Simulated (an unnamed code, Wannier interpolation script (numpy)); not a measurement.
# Strain and the Hall conductivities of CaIn, part 2 of 2

Aim: follow the Hall conductivities of CaIn as the cell is strained.

unnamed code; PBE, plane waves, spinors with spin–orbit coupling; Wannier interpolation.

So far, spin Hall conductivity: step 4 (interpolation on dense meshes) 49; step 7 (Berry-phase sums) 59.

**8. Self-consistent run, the unnamed code**

Level of this step: PBE plane-wave DFT on spinors with spin-orbit coupling, PAW potentials (unnamed code).

The cell is changed (volume strain -0.030, counted from the unstrained cell), and the chain is run anew.

The cell differs from the one that the last finished run ended in (a 3.919 → 3.805 Å, b 3.919 → 3.805 Å, c 3.919 → 3.805 Å).

input.yaml reads:

```yaml
crystal:
  lattice:
    - [3.80454079, 0.0, 0.0]
    - [0.0, 3.80454079, 0.0]
    - [0.0, 0.0, 3.80454079]
  atoms:
    - { symbol: Ca, position: [0.0, 0.0, 0.0] }
    - { symbol: In, position: [0.5, 0.5, 0.5] }
kpoints:
  mp_grid: { grid: [6, 6, 6] }
  band_path:
    path:
      - [0.0, 0.0, 0.0]
      - [0.0, 0.5, 0.0]
      - [0.5, 0.5, 0.0]
      - [0.0, 0.0, 0.0]
      - [0.5, 0.5, 0.5]
      - [0.0, 0.5, 0.0]
    npoints: 15
scf:
  occupations: { method: fermi_dirac, width: 0.05 }
  n_extra_bands: 23
  max_iter: 120
hamiltonian:
  xc: pbe
magnetization:
  noncollinear: true
  spin_orbit: true
output:
  write_bands: true
  eigenvalues: true
checkpoint:
  write: ck
```

Command:

```sh
$ dft run input.yaml --threads 4 --pin off --max-ram 9216MiB --backend cpu --events-out ev --progress --plain --runs-dir out
```

Numbers of over 12 decimals in the logs are rounded to 6 here.

The log of the run:

```text
[...]
Crystal: 2 atoms, lattice volume = 55.069 Å³
Basis set: ecut = 420 eV, 1045 PW (Γ)
Bands: 46, of which v1, the nominal top of the filled ones, is band 23 counted from 1 (22 counted from 0)
Symmetry: 48 space group operations + 48 with time reversal
[...]
k-points: 20 of 216
Projection manifold: j_resolved (fully-relativistic pseudo-atomic orbitals)
[...]
k-point 0: bands = [... 19 lower, 1.4000, 10.1060, 10.1060, 10.1060, 10.1060, 11.6631, 11.6631, 12.1280, ... 19 higher]
  k-point 1: bands = [... 19 lower, 1.7058, 8.9599, 8.9599, 10.2168, 10.2168, 11.3443, 11.3443, 11.5624, ... 19 higher]
  k-point 2: bands = [... 19 lower, 2.5570, 6.8116, 6.8116, 10.4696, 10.4696, 10.8189, 10.8189, 10.9745, ... 19 higher]
  k-point 19: bands = [... 19 lower, 6.5315, 7.3280, 7.3280, 7.5780, 7.5780, 7.5780, 7.5780, 12.4703, ... 19 higher]
[key lines of the parts left out:]
SCF converged after 7 iterations
Magnetization: |M| = 0.0000 μB,  M = (+0.0000, +0.0000, +0.0000) μB
Free energy (F): -7417.618299 eV
Fermi energy:    9.144804 eV
```

The job ended after 5.5 s (4 threads of Intel Xeon Platinum 8488C (Sapphire Rapids), shared host; peak memory 0.58 GiB; 20 s of CPU time).

Read from the output:

| Quantity | Value |
| --- | --- |
| Fermi energy | 9.145 eV |

The run, held to time reversal, converged; its Fermi energy lies at 9.14 eV on this program's zero.

**9. Overlaps and projections**

The Wannier step is made anew for this run.

Trial orbitals: Ca 4s, Ca 4p, Ca 3d, In 5s and In 5p (26 spinor functions). The windows are counted from the Fermi energy of the run before: outer to 27.3 eV above it, frozen to 3.0 eV.

input.yaml, the sections that differ from step 8:

```yaml
kpoints:
  mp_grid: { grid: [6, 6, 6] }
checkpoint:
  read: ck
output:
  wannier:
    kmesh: [4, 4, 4]
    projections:
      - { species: Ca, l: s, shell: 4 }
      - { species: Ca, l: p, shell: 4 }
      - { species: Ca, l: d, shell: 3 }
      - { species: In, l: s, shell: 5 }
      - { species: In, l: p, shell: 5 }
    seedname: w
    disentanglement: { window: [1.25, 36.43], frozen_window: [1.25, 12.14] }
# crystal, scf, hamiltonian, magnetization: as in step 8
```

The log of the run:

```text
[...]
Crystal: 2 atoms, lattice volume = 55.069 Å³
Basis set: ecut = 420 eV, 1045 PW (Γ)
Bands: 46, of which v1, the nominal top of the filled ones, is band 23 counted from 1 (22 counted from 0)
Symmetry: 48 space group operations + 48 with time reversal
[...]
k-points: 20 of 216
Projection manifold: j_resolved (fully-relativistic pseudo-atomic orbitals)
[...]
k-point 0: bands = [... 19 lower, 1.4000, 10.1060, 10.1060, 10.1060, 10.1060, 11.6631, 11.6631, 12.1280, ... 19 higher]
  k-point 1: bands = [... 19 lower, 1.7058, 8.9599, 8.9599, 10.2168, 10.2168, 11.3443, 11.3443, 11.5624, ... 19 higher]
  k-point 2: bands = [... 19 lower, 2.5570, 6.8116, 6.8116, 10.4696, 10.4696, 10.8190, 10.8190, 10.9745, ... 19 higher]
  k-point 19: bands = [... 19 lower, 6.5315, 7.3280, 7.3280, 7.5780, 7.5780, 7.5780, 7.5780, 12.4703, ... 19 higher]
[key lines of the parts left out:]
SCF converged after 2 iterations
Magnetization: |M| = 0.0000 μB,  M = (+0.0000, +0.0000, +0.0000) μB
Free energy (F): -7417.618299 eV
Fermi energy:    9.144813 eV
```

It took 9.9 s on 4 threads; peak memory 0.73 GiB.

The run warns that some states missed the solver's threshold; the test on the path below shows whether that reached the model.

The run wrote the overlaps, projections and energies for the next step.

**10. Sums over the zone**

The script again builds its own model from the overlaps and sums it.

berry.in reads:

```
seed = w
model = projections
fermi_energy = 9.14480
temperature = 300
threads = 4
electrons = 5
meshes = 24 24 24  56 56 56  84 84 84
reduce_mesh = true
outer_window = 1.25 33.67
frozen_window = 1.25 12.14
subspace_iterations = 15
spread_steps = 150
start = atomic
l_leaves_out = 2  # p shells of the metals
broadening = 0.1
bands_file = bands.tsv
path = 0 0 0  0 0.5 0  0.5 0.5 0  0 0 0  0.5 0.5 0.5  0 0.5 0
check_window = 1.5
```

Command:

```sh
$ python berry.py berry.in
```

The log of the run:

```text
Wannier interpolation of Berry-phase quantities

 bands 80, functions 26, k-points 64 (4 4 4), neighbours 6
 states in the outer window: 50 to 58; frozen: 8 to 12
 subspace: Omega_I = 32.9555 A^2 after 15 iterations; least singular value of the projections 1.22e-01; spread descent 28 steps; share on the trial orbitals 0.9861
 total spread 54.7143 A^2
   n      centre (A)                     spread (A^2)
   1    0.0000    0.0000    0.0000     2.3719
   2    0.0000    0.0000    0.0000     2.3719
   3    0.0000    0.0000    0.0000     2.9940
   4    0.0000    0.0000    0.0000     2.9940
   5    0.0000    0.0000    0.0000     2.9939
   6    0.0000    0.0000    0.0000     2.9939
[...]
sums are averaged over 96 operations of the point group (48 with time reversal)
 Fermi level of the model for 5 electrons at 300 K: 8.9078 eV (-237 meV from the typed one)

 bands on the path within 1.5 eV of the Fermi level: miss against the run's own, r.m.s. 27.0 meV, largest 74 meV (528 levels)
 model ready after 5 s

 anomalous Hall conductivity at the Fermi level (S/cm)
   mesh            T = 0: yz          zx          xy    |  T: yz          zx          xy       seconds   points summed
   24   24   24          0.0         0.0         0.0  |         0.0         0.0         0.0       4.9     13824
   56   56   56          0.0         0.0         0.0  |         0.0         0.0         0.0       2.9      7680
   84   84   84          0.0         0.0         0.0  |         0.0         0.0         0.0       6.4     18304
 mesh 24 24 24: spin Hall z:xy x:yz y:zx      20.8      20.8      20.8; orbital     530.6     530.6     530.6; Nernst   0.000   0.000   0.000
 mesh 56 56 56: spin Hall z:xy x:yz y:zx      54.9      54.9      54.9; orbital     529.9     529.9     529.9; Nernst   0.000   0.000   0.000
 mesh 84 84 84: spin Hall z:xy x:yz y:zx      44.2      44.2      44.2; orbital     525.6     525.6     525.6; Nernst   0.000   0.000   0.000
 largest part removed by the averaging on the shifted mesh 24 24 24 (noise of model and mesh): ahc 0, shc 25, ohc 23

 at the Fermi level, T = 300 K: states below 4.999, density of states 0.873 /eV a cell
[...]
plasma energies xx yy zz (eV):    6.187    6.187    6.187
[...]
spin Hall conductivity ((hbar/e) S/cm); rows current, columns field
   x         0.0        0.0        0.0
             0.0        0.0       44.2
             0.0      -44.2        0.0
   y         0.0        0.0      -44.2
             0.0        0.0        0.0
            44.2        0.0        0.0
   z         0.0       44.2        0.0
           -44.2        0.0        0.0
             0.0        0.0        0.0
 orbital (atom-centred) Hall conductivity ((hbar/e) S/cm); rows current, columns field
   x         0.0        0.0        0.0
             0.0        0.0      525.6
             0.0     -525.6        0.0
   y         0.0        0.0     -525.6
             0.0        0.0        0.0
           525.6        0.0        0.0
   z         0.0      525.6        0.0
          -525.6        0.0        0.0
             0.0        0.0        0.0
[...]
done after 19 s
```

The job ended after 20 s (4 threads; peak memory 0.24 GiB).

Counting electrons on the dense mesh moves the Fermi energy by -237 meV from the typed one; the mesh and smearing of the self-consistent run and the miss of the model all enter. All sums of the script use the moved value.

The model follows the run's bands within 1.5 eV of the Fermi energy to 27 meV r.m.s. and 74 meV at worst, inside the 50 and 400 meV that were set as limits.

On the meshes from coarse to fine the spin Hall component z:xy at 300 K reads 21, 55 and 44 (hbar/e) S/cm. The last step changes it by about 24 %, so the sum is not converged.

**11. Side by side**

| run | spin Hall conductivity ((hbar/e) S/cm) | miss along the path near the Fermi energy, r.m.s. (eV) | core-minutes |
| --- | --- | --- | --- |
| unstrained | 49 | 0.0257 | 2.4 |
| volume strain +0.060 | 59 | 0.0267 | 2.5 |
| volume strain -0.030 | 44 | 0.0270 | 2.3 |

The runs together, line z:xy. Spin Hall conductivity, z:xy against shift of the Fermi energy, zero at the neutral filling; values in (hbar/e) S/cm:

| shift of the Fermi energy (eV) | unstrained | volume strain +0.060 | volume strain -0.030 |
| --- | --- | --- | --- |
| -1.4 | -116 | -142 | -92.0 |
| -1.2 | -11.1 | -1.60 | -11.3 |
| -1.0 | 68.7 | 60 | 73.9 |
| -0.8 | 88.7 | 79.8 | 94.4 |
| -0.6 | 93.9 | 91.1 | 99.2 |
| -0.4 | 91.1 | 94.7 | 94.7 |
| -0.2 | 77.9 | 85.1 | 78 |
| 0.0 | 48.7 | 58.6 | 44.2 |
| 0.2 | 1.2 | 15.3 | -6.3 |
| 0.4 | -30.5 | -9.4 | -42 |
| 0.6 | -42.9 | -26.5 | -53.1 |
| 0.8 | -48.3 | -35.5 | -55.8 |
| 1.0 | -44.5 | -35.8 | -49.5 |
| 1.2 | -11.9 | -8.10 | -14.2 |
| 1.4 | -3.10 | 10.3 | -6.10 |

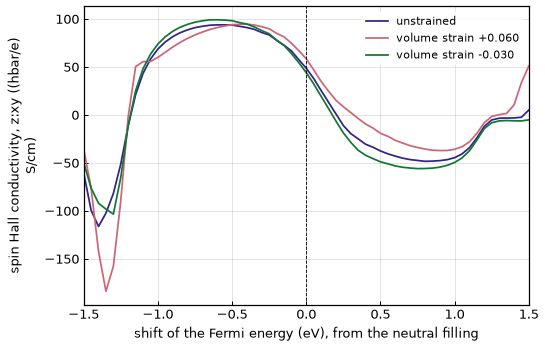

Spin Hall conductivity, z:xy against shift of the Fermi energy.

The three components z:xy, x:yz and y:zx, in (ħ/e) S/cm:

| run | z:xy | x:yz | y:zx |
| --- | --- | --- | --- |
| unstrained | 49 | 49 | 49 |
| volume strain +0.060 | 59 | 59 | 59 |
| volume strain -0.030 | 44 | 44 | 44 |

**12. Summary of results**

```
spin Hall conductivity z:xy, unstrained           : 49 (hbar/e) S/cm, in doubt
spin Hall conductivity z:xy, volume strain +0.060 : 59 (hbar/e) S/cm, in doubt
spin Hall conductivity z:xy, volume strain -0.030 : 44 (hbar/e) S/cm, in doubt
```

**Reading.** The three components, equal by symmetry, span 44 to 59 (ħ/e) S/cm over the 3 runs whose values stand. Atoms moved with the cell and were not relaxed. In doubt for unstrained: the spin Hall value (not converged in the mesh). In doubt for volume strain +0.060: the spin Hall value (not converged in the mesh). In doubt for volume strain -0.030: the spin Hall value (not converged in the mesh). The key l_leaves_out is set in some of the runs alone, so the orbital Hall values in their logs rest on different operators. Only the intrinsic part is computed; wherever there are carriers, scattering adds side-jump and skew parts of either sign. The cell comes from a database of computed structures and need not be a phase that has been made.

[Logs and program files are shortened in this print: banners, set-up blocks, solver, clock and traceback lines can be left out without a mark of their own.]

[Logs are printed without paths, hosts, clocks, repeated set-up lines and the standing remarks that a program may print on its own settings, such as how far it seeks lower states.]

[Hosts, paths, dates, database ids (printed as entryN), source tags and the programs' standing remarks are cut or masked in the printed files.]

[Where a cell is said to come from a database of computed structures, the database is the Materials Project.]

[Lattice constants of own cells that a recipe calls measured were typed without a cited source.]
